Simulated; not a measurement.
# AlAs+ (quartet): B3LYP, BHLYP, wB97X-V over a scan of the distance Al1–As2, cc-pVDZ

How well do these functionals follow the top wave-function level for AlAs+ (quartet) over a scan of the distance Al1–As2?

The runs use an electronic-structure code, Gaussian basis; cc-pVDZ, all electrons in the functionals.

The runs, in order: B3LYP, BHLYP, wB97X-V, at 2.041 Å; 2.315 Å; 2.582 Å; 2.773 Å; 3.166 Å; 3.546 Å; 4.110 Å; 4.859 Å; 5.712 Å; 6.912 Å; 8.827 Å.

16 further runs of the same task are left out: 2 for a known fault of the program, 13 that didn't finish, 1 set aside as unsound or not needed.

## 1. What is computed

The geometry derives from a PBE0/def2-TZVP stationary point (not a proven minimum). One bond is set to the value named and the two fragments are kept rigid. No spin-orbit coupling is included. The filled d shell of As may be among the frozen orbitals whatever the setting's name suggests; the logs give the count.

2 atoms, charge 1, spin multiplicity 4.

Atoms are counted from 1 here; the program's logs count them from 0.

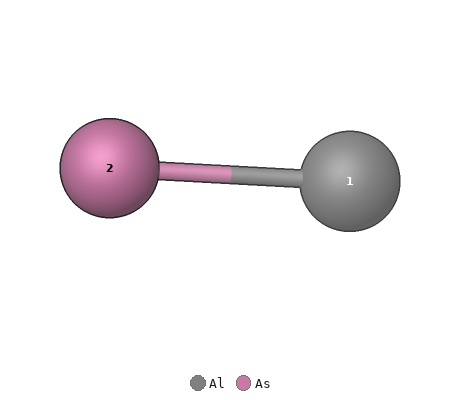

The structure; aluminium grey, arsenic pink; atoms are numbered from 1 in the order of the file.

No dispersion term is added; wB97X-V holds VV10 nonlocal correlation. B3LYP takes the VWN-RPA correlation.

The geometry shown and the zero of energy belong to the point 2.582 Å. The yardstick, FCI, and other wave-function levels (R restricted, U unrestricted, valence and pair active spaces) come from earlier runs.

## 2. B3LYP, 2.041 Å

Input file in.yaml:

```yaml
crystal:
  periodic: [false, false, false]
  atoms:
    - {symbol: Al, position_ang: [0.000000, 0.000000, 0.000000]}
    - {symbol: As, position_ang: [0.000000, 0.000000, 2.041000]}
basis:
  gaussian: {orbitals: cc-pVDZ}
total_charge: 1
magnetization: {spin_polarized: true, initial_magnetization: 3}
hamiltonian: {xc: {name: B3LYP}}
```

Run with:

```bash
> dft run in.yaml --threads 1 --pin off --events-out ev --progress --plain --max-ram 2393MiB
```

Log (excerpt; [...] marks lines left out):

```text
Functional definition: B3LYP
  name "B3LYP"
  cite "Stephens, Devlin, Chabalowski & Frisch, J. Phys. Chem. 98, 11623 (1994) doi:10.1021/j100096a001"
  cite "Becke, Phys. Rev. A 38, 3098 (1988) doi:10.1103/PhysRevA.38.3098"
  cite "Lee, Yang & Parr, Phys. Rev. B 37, 785 (1988) doi:10.1103/PhysRevB.37.785"
  cite "Vosko, Wilk & Nusair, Can. J. Phys. 58, 1200 (1980) doi:10.1139/p80-159"
[...]
511 factors; integrals over basis functions are off by at most 8.8e-4 eV
[...]
mean field -67428.57843513 eV, -2477.9545527589 hartree, gradient 6.4e-6 eV, S^2 3.752446; 0 other end points of the search recorded, 0 dependent functions left out
reference -67428.57861231 eV, -2477.9545592703 hartree; 24, 21 occupied and 21, 24 virtual orbitals, 511 factors
Total energy: -67428.57861231 eV, -2477.9545592703 hartree
```

It took 1.2 s on 1 thread of Arm Neoverse V2, shared host.

From the report: ⟨S²⟩ of the determinant 3.752 (pure quartet: 3.75).

## 3. B3LYP, 2.315 Å

in.yaml: that of step 2 with these lines changed.

```diff
@@ -4,3 +4,3 @@
     - {symbol: Al, position_ang: [0.000000, 0.000000, 0.000000]}
-    - {symbol: As, position_ang: [0.000000, 0.000000, 2.041000]}
+    - {symbol: As, position_ang: [0.000000, 0.000000, 2.315000]}
 basis:
```

Launched as before.

Log (excerpt; [...] marks lines left out):

```text
Functional definition: B3LYP
  name "B3LYP"
  cite "Stephens, Devlin, Chabalowski & Frisch, J. Phys. Chem. 98, 11623 (1994) doi:10.1021/j100096a001"
  cite "Becke, Phys. Rev. A 38, 3098 (1988) doi:10.1103/PhysRevA.38.3098"
  cite "Lee, Yang & Parr, Phys. Rev. B 37, 785 (1988) doi:10.1103/PhysRevB.37.785"
  cite "Vosko, Wilk & Nusair, Can. J. Phys. 58, 1200 (1980) doi:10.1139/p80-159"
[...]
511 factors; integrals over basis functions are off by at most 6.8e-4 eV
[...]
mean field -67429.82509670 eV, -2478.0003667266 hartree, gradient 8.3e-6 eV, S^2 3.754760; 0 other end points of the search recorded, 0 dependent functions left out
reference -67429.82527556 eV, -2478.0003732997 hartree; 24, 21 occupied and 21, 24 virtual orbitals, 511 factors
Total energy: -67429.82527556 eV, -2478.0003732997 hartree
```

Run time: 1.2 s. Hardware: 1 thread of Arm Neoverse V2, shared host.

From the report: ⟨S²⟩ of the determinant 3.755 (pure quartet: 3.75).

## 4. B3LYP, 2.582 Å

in.yaml: that of step 3 with these lines changed.

```diff
@@ -4,3 +4,3 @@
     - {symbol: Al, position_ang: [0.000000, 0.000000, 0.000000]}
-    - {symbol: As, position_ang: [0.000000, 0.000000, 2.315000]}
+    - {symbol: As, position_ang: [0.000000, 0.000000, 2.582200]}
 basis:
```

The command is unchanged.

Log (excerpt; [...] marks lines left out):

```text
Functional definition: B3LYP
  name "B3LYP"
  cite "Stephens, Devlin, Chabalowski & Frisch, J. Phys. Chem. 98, 11623 (1994) doi:10.1021/j100096a001"
  cite "Becke, Phys. Rev. A 38, 3098 (1988) doi:10.1103/PhysRevA.38.3098"
  cite "Lee, Yang & Parr, Phys. Rev. B 37, 785 (1988) doi:10.1103/PhysRevB.37.785"
  cite "Vosko, Wilk & Nusair, Can. J. Phys. 58, 1200 (1980) doi:10.1139/p80-159"
[...]
511 factors; integrals over basis functions are off by at most 7.8e-4 eV
[...]
mean field -67430.08952483 eV, -2478.0100842811 hartree, gradient 2.2e-5 eV, S^2 3.757351; 0 other end points of the search recorded, 0 dependent functions left out
reference -67430.08970566 eV, -2478.0100909268 hartree; 24, 21 occupied and 21, 24 virtual orbitals, 511 factors
Total energy: -67430.08970566 eV, -2478.0100909268 hartree
```

Wall time 1.2 s (1 thread of Arm Neoverse V2, shared host).

From the report: ⟨S²⟩ of the determinant 3.757 (pure quartet: 3.75).

## 5. B3LYP, 2.773 Å

in.yaml: that of step 4 with these lines changed.

```diff
@@ -4,3 +4,3 @@
     - {symbol: Al, position_ang: [0.000000, 0.000000, 0.000000]}
-    - {symbol: As, position_ang: [0.000000, 0.000000, 2.582200]}
+    - {symbol: As, position_ang: [0.000000, 0.000000, 2.773000]}
 basis:
```

Same command.

Log (excerpt; [...] marks lines left out):

```text
Functional definition: B3LYP
  name "B3LYP"
  cite "Stephens, Devlin, Chabalowski & Frisch, J. Phys. Chem. 98, 11623 (1994) doi:10.1021/j100096a001"
  cite "Becke, Phys. Rev. A 38, 3098 (1988) doi:10.1103/PhysRevA.38.3098"
  cite "Lee, Yang & Parr, Phys. Rev. B 37, 785 (1988) doi:10.1103/PhysRevB.37.785"
  cite "Vosko, Wilk & Nusair, Can. J. Phys. 58, 1200 (1980) doi:10.1139/p80-159"
[...]
511 factors; integrals over basis functions are off by at most 9.4e-4 eV
[...]
mean field -67430.08136108 eV, -2478.0097842691 hartree, gradient 2.9e-5 eV, S^2 3.757858; 0 other end points of the search recorded, 0 dependent functions left out
reference -67430.08154437 eV, -2478.0097910048 hartree; 24, 21 occupied and 21, 24 virtual orbitals, 511 factors
Total energy: -67430.08154437 eV, -2478.0097910048 hartree
```

Run time: 1.2 s. Hardware: 1 thread of Arm Neoverse V2, shared host.

From the report: ⟨S²⟩ of the determinant 3.758 (pure quartet: 3.75).

From 2.582 Å: +0.8 kJ/mol.

## 6. B3LYP, 3.166 Å

in.yaml: that of step 5 with these lines changed.

```diff
@@ -4,3 +4,3 @@
     - {symbol: Al, position_ang: [0.000000, 0.000000, 0.000000]}
-    - {symbol: As, position_ang: [0.000000, 0.000000, 2.773000]}
+    - {symbol: As, position_ang: [0.000000, 0.000000, 3.166000]}
 basis:
```

The command is unchanged.

Log (excerpt; [...] marks lines left out):

```text
Functional definition: B3LYP
  name "B3LYP"
  cite "Stephens, Devlin, Chabalowski & Frisch, J. Phys. Chem. 98, 11623 (1994) doi:10.1021/j100096a001"
  cite "Becke, Phys. Rev. A 38, 3098 (1988) doi:10.1103/PhysRevA.38.3098"
  cite "Lee, Yang & Parr, Phys. Rev. B 37, 785 (1988) doi:10.1103/PhysRevB.37.785"
  cite "Vosko, Wilk & Nusair, Can. J. Phys. 58, 1200 (1980) doi:10.1139/p80-159"
[...]
511 factors; integrals over basis functions are off by at most 7.5e-4 eV
[...]
mean field -67429.94125130 eV, -2478.0046353294 hartree, gradient 4.1e-5 eV, S^2 3.755170; 0 other end points of the search recorded, 0 dependent functions left out
reference -67429.94144158 eV, -2478.0046423222 hartree; 24, 21 occupied and 21, 24 virtual orbitals, 511 factors
Total energy: -67429.94144158 eV, -2478.0046423222 hartree
```

It took 1.3 s on 1 thread of Arm Neoverse V2, shared host.

From the report: ⟨S²⟩ of the determinant 3.755 (pure quartet: 3.75).

From 2.582 Å: +14.3 kJ/mol.

## 7. B3LYP, 3.546 Å

in.yaml: that of step 6 with these lines changed.

```diff
@@ -4,3 +4,3 @@
     - {symbol: Al, position_ang: [0.000000, 0.000000, 0.000000]}
-    - {symbol: As, position_ang: [0.000000, 0.000000, 3.166000]}
+    - {symbol: As, position_ang: [0.000000, 0.000000, 3.546000]}
 basis:
```

The command is unchanged.

Log (excerpt; [...] marks lines left out):

```text
Functional definition: B3LYP
  name "B3LYP"
  cite "Stephens, Devlin, Chabalowski & Frisch, J. Phys. Chem. 98, 11623 (1994) doi:10.1021/j100096a001"
  cite "Becke, Phys. Rev. A 38, 3098 (1988) doi:10.1103/PhysRevA.38.3098"
  cite "Lee, Yang & Parr, Phys. Rev. B 37, 785 (1988) doi:10.1103/PhysRevB.37.785"
  cite "Vosko, Wilk & Nusair, Can. J. Phys. 58, 1200 (1980) doi:10.1139/p80-159"
[...]
511 factors; integrals over basis functions are off by at most 6.1e-4 eV
[...]
mean field -67429.79673531 eV, -2477.9993244650 hartree, gradient 3.8e-5 eV, S^2 3.752374; 0 other end points of the search recorded, 0 dependent functions left out
reference -67429.79693230 eV, -2477.9993317040 hartree; 24, 21 occupied and 21, 24 virtual orbitals, 511 factors
Total energy: -67429.79693230 eV, -2477.9993317040 hartree
```

Run time: 1.2 s. Hardware: 1 thread of Arm Neoverse V2, shared host.

From the report: ⟨S²⟩ of the determinant 3.752 (pure quartet: 3.75).

From 2.582 Å: +28.2 kJ/mol.

## 8. B3LYP, 4.110 Å

in.yaml: that of step 7 with these lines changed.

```diff
@@ -4,3 +4,3 @@
     - {symbol: Al, position_ang: [0.000000, 0.000000, 0.000000]}
-    - {symbol: As, position_ang: [0.000000, 0.000000, 3.546000]}
+    - {symbol: As, position_ang: [0.000000, 0.000000, 4.110000]}
 basis:
```

The command is unchanged.

Log (excerpt; [...] marks lines left out):

```text
Functional definition: B3LYP
  name "B3LYP"
  cite "Stephens, Devlin, Chabalowski & Frisch, J. Phys. Chem. 98, 11623 (1994) doi:10.1021/j100096a001"
  cite "Becke, Phys. Rev. A 38, 3098 (1988) doi:10.1103/PhysRevA.38.3098"
  cite "Lee, Yang & Parr, Phys. Rev. B 37, 785 (1988) doi:10.1103/PhysRevB.37.785"
  cite "Vosko, Wilk & Nusair, Can. J. Phys. 58, 1200 (1980) doi:10.1139/p80-159"
[...]
511 factors; integrals over basis functions are off by at most 3.0e-4 eV
[...]
mean field -67429.63036474 eV, -2477.9932104592 hartree, gradient 3.8e-5 eV, S^2 3.750739; 0 other end points of the search recorded, 0 dependent functions left out
reference -67429.63056912 eV, -2477.9932179700 hartree; 24, 21 occupied and 21, 24 virtual orbitals, 511 factors
Total energy: -67429.63056912 eV, -2477.9932179700 hartree
```

Run time: 1.2 s. Hardware: 1 thread of Arm Neoverse V2, shared host.

From the report: ⟨S²⟩ of the determinant 3.751 (pure quartet: 3.75).

From 2.582 Å: +44.3 kJ/mol.

## 9. B3LYP, 4.859 Å

in.yaml: that of step 8 with these lines changed.

```diff
@@ -4,3 +4,3 @@
     - {symbol: Al, position_ang: [0.000000, 0.000000, 0.000000]}
-    - {symbol: As, position_ang: [0.000000, 0.000000, 4.110000]}
+    - {symbol: As, position_ang: [0.000000, 0.000000, 4.859000]}
 basis:
```

The command is unchanged.

Log (excerpt; [...] marks lines left out):

```text
Functional definition: B3LYP
  name "B3LYP"
  cite "Stephens, Devlin, Chabalowski & Frisch, J. Phys. Chem. 98, 11623 (1994) doi:10.1021/j100096a001"
  cite "Becke, Phys. Rev. A 38, 3098 (1988) doi:10.1103/PhysRevA.38.3098"
  cite "Lee, Yang & Parr, Phys. Rev. B 37, 785 (1988) doi:10.1103/PhysRevB.37.785"
  cite "Vosko, Wilk & Nusair, Can. J. Phys. 58, 1200 (1980) doi:10.1139/p80-159"
[...]
511 factors; integrals over basis functions are off by at most 1.9e-4 eV
[...]
mean field -67429.49352228 eV, -2477.9881815915 hartree, gradient 9.4e-6 eV, S^2 3.750311; 4 other end points of the search recorded, 0 dependent functions left out
reference -67429.49373698 eV, -2477.9881894816 hartree; 24, 21 occupied and 21, 24 virtual orbitals, 511 factors
Total energy: -67429.49373698 eV, -2477.9881894816 hartree
```

Wall time 1.8 s (1 thread of Arm Neoverse V2, shared host).

From the report: ⟨S²⟩ of the determinant 3.750 (pure quartet: 3.75).

From 2.582 Å: +57.5 kJ/mol.

## 10. B3LYP, 5.712 Å

in.yaml: that of step 9 with these lines changed.

```diff
@@ -4,3 +4,3 @@
     - {symbol: Al, position_ang: [0.000000, 0.000000, 0.000000]}
-    - {symbol: As, position_ang: [0.000000, 0.000000, 4.859000]}
+    - {symbol: As, position_ang: [0.000000, 0.000000, 5.712000]}
 basis:
```

The command is unchanged.

Log (excerpt; [...] marks lines left out):

```text
Functional definition: B3LYP
  name "B3LYP"
  cite "Stephens, Devlin, Chabalowski & Frisch, J. Phys. Chem. 98, 11623 (1994) doi:10.1021/j100096a001"
  cite "Becke, Phys. Rev. A 38, 3098 (1988) doi:10.1103/PhysRevA.38.3098"
  cite "Lee, Yang & Parr, Phys. Rev. B 37, 785 (1988) doi:10.1103/PhysRevB.37.785"
  cite "Vosko, Wilk & Nusair, Can. J. Phys. 58, 1200 (1980) doi:10.1139/p80-159"
[...]
511 factors; integrals over basis functions are off by at most 2.5e-4 eV
[...]
mean field -67429.41988998 eV, -2477.9854756543 hartree, gradient 2.4e-5 eV, S^2 3.750246; 6 other end points of the search recorded, 0 dependent functions left out
reference -67429.42011612 eV, -2477.9854839649 hartree; 24, 21 occupied and 21, 24 virtual orbitals, 511 factors
Total energy: -67429.42011612 eV, -2477.9854839649 hartree
```

It took 2.3 s on 1 thread of Arm Neoverse V2, shared host.

From the report: ⟨S²⟩ of the determinant 3.750 (pure quartet: 3.75).

From 2.582 Å: +64.6 kJ/mol.

## 11. B3LYP, 6.912 Å

in.yaml: that of step 10 with these lines changed.

```diff
@@ -4,3 +4,3 @@
     - {symbol: Al, position_ang: [0.000000, 0.000000, 0.000000]}
-    - {symbol: As, position_ang: [0.000000, 0.000000, 5.712000]}
+    - {symbol: As, position_ang: [0.000000, 0.000000, 6.912000]}
 basis:
```

Launched as before.

Log (excerpt; [...] marks lines left out):

```text
Functional definition: B3LYP
  name "B3LYP"
  cite "Stephens, Devlin, Chabalowski & Frisch, J. Phys. Chem. 98, 11623 (1994) doi:10.1021/j100096a001"
  cite "Becke, Phys. Rev. A 38, 3098 (1988) doi:10.1103/PhysRevA.38.3098"
  cite "Lee, Yang & Parr, Phys. Rev. B 37, 785 (1988) doi:10.1103/PhysRevB.37.785"
  cite "Vosko, Wilk & Nusair, Can. J. Phys. 58, 1200 (1980) doi:10.1139/p80-159"
[...]
511 factors; integrals over basis functions are off by at most 8.8e-5 eV
[...]
mean field -67429.38883732 eV, -2477.9843344903 hartree, gradient 5.1e-6 eV, S^2 3.750241; 2 other end points of the search recorded, 0 dependent functions left out
reference -67429.38908453 eV, -2477.9843435750 hartree; 24, 21 occupied and 21, 24 virtual orbitals, 511 factors
Total energy: -67429.38908453 eV, -2477.9843435750 hartree
```

It took 2.3 s on 1 thread of Arm Neoverse V2, shared host.

From the report: ⟨S²⟩ of the determinant 3.750 (pure quartet: 3.75).

From 2.582 Å: +67.6 kJ/mol.

## 12. B3LYP, 8.827 Å

in.yaml: that of step 11 with these lines changed.

```diff
@@ -4,3 +4,3 @@
     - {symbol: Al, position_ang: [0.000000, 0.000000, 0.000000]}
-    - {symbol: As, position_ang: [0.000000, 0.000000, 6.912000]}
+    - {symbol: As, position_ang: [0.000000, 0.000000, 8.827000]}
 basis:
```

Launched as before.

Log (excerpt; [...] marks lines left out):

```text
Functional definition: B3LYP
  name "B3LYP"
  cite "Stephens, Devlin, Chabalowski & Frisch, J. Phys. Chem. 98, 11623 (1994) doi:10.1021/j100096a001"
  cite "Becke, Phys. Rev. A 38, 3098 (1988) doi:10.1103/PhysRevA.38.3098"
  cite "Lee, Yang & Parr, Phys. Rev. B 37, 785 (1988) doi:10.1103/PhysRevB.37.785"
  cite "Vosko, Wilk & Nusair, Can. J. Phys. 58, 1200 (1980) doi:10.1139/p80-159"
[...]
511 factors; integrals over basis functions are off by at most 8.8e-5 eV
[...]
mean field -67429.39125390 eV, -2477.9844232980 hartree, gradient 6.3e-6 eV, S^2 3.750265; 7 other end points of the search recorded, 0 dependent functions left out
reference -67429.39152722 eV, -2477.9844333420 hartree; 24, 21 occupied and 21, 24 virtual orbitals, 511 factors
Total energy: -67429.39152722 eV, -2477.9844333420 hartree
```

It took 6.5 s on 1 thread of Arm Neoverse V2, shared host.

From the report: ⟨S²⟩ of the determinant 3.750 (pure quartet: 3.75).

From 2.582 Å: +67.4 kJ/mol.

(Continued in part 2 of 3.)
